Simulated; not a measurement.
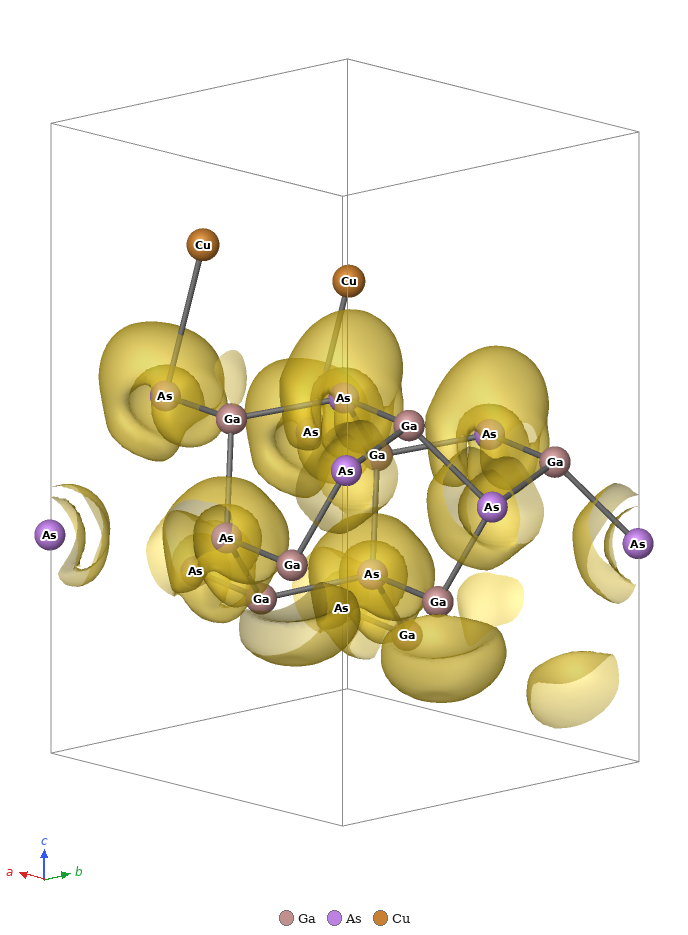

Ga4CuAs4 (slab). Isosurface of the ELF at 0.6 (yellow), seen at an oblique angle. Only the valence region is drawn (cores and ρ < 0.01 e/Å³ removed). Sticks mark near contacts.

A point of a scan over the structure, not its minimum; not relaxed (largest force 0.8 eV/Å); PAW files of the earlier set (soft_1); spin-polarised.

These are results of DFT PBE+D3(BJ), scalar-relativistic, plane waves, PAW, not measurements.

Core electrons are frozen (PAW), and the valence fields are smoothed inside the atomic spheres.

```yaml
crystal:
  lattice:
    - [3.99998, 0.00000, 0.00000]
    - [-1.99999, 7.45248, 0.00000]
    - [0.00000, 0.00000, 22.20048]
  atoms:
    - { symbol: Ga, position: [0.87599, 0.75198, 0.18018] }
    - { symbol: Ga, position: [0.14400, 0.28799, 0.20320] }
    - { symbol: As, position: [0.72948, 0.45897, 0.23181] }
    - { symbol: As, position: [0.99749, 0.99498, 0.25484] }
    - { symbol: Ga, position: [0.47491, 0.94928, 0.32202] }
    - { symbol: Ga, position: [0.74125, 0.48136, 0.34908] }
    - { symbol: As, position: [0.32946, 0.65768, 0.37373] }
    - { symbol: As, position: [0.59644, 0.18700, 0.39641] }
    - { symbol: Cu, position: [0.84644, 0.43700, 0.52253] }
```

**Where are the electrons localised?**

At this value the surface marks out four regions on As in which the atom's valence shell and bonds are merged and one lobe on Ga, pointing away from the bonds (lone pairs), counted in one cell of 9 atoms. Counts are for one cell; the picture repeats the cell along the surface. Along the contacts the grid gives the following. Ga–As (2.42 Å): the ELF is about 0.70 at the midpoint. Cu–As (3.40 Å): the ELF is about 0.25 at the midpoint and 0.10 at its lowest between the atoms.

Cost: the PBE+D3(BJ) single point behind this (9 atoms in its input) took 2.5 min on 4 threads of Arm Neoverse V1, with a peak memory of 2.1 GiB. The command was `dft run input.yaml --threads 4 --pin off --max-ram 12288MiB --backend cpu --events-out ev --progress --plain --runs-dir out`. The host was shared, and the program was a development build.
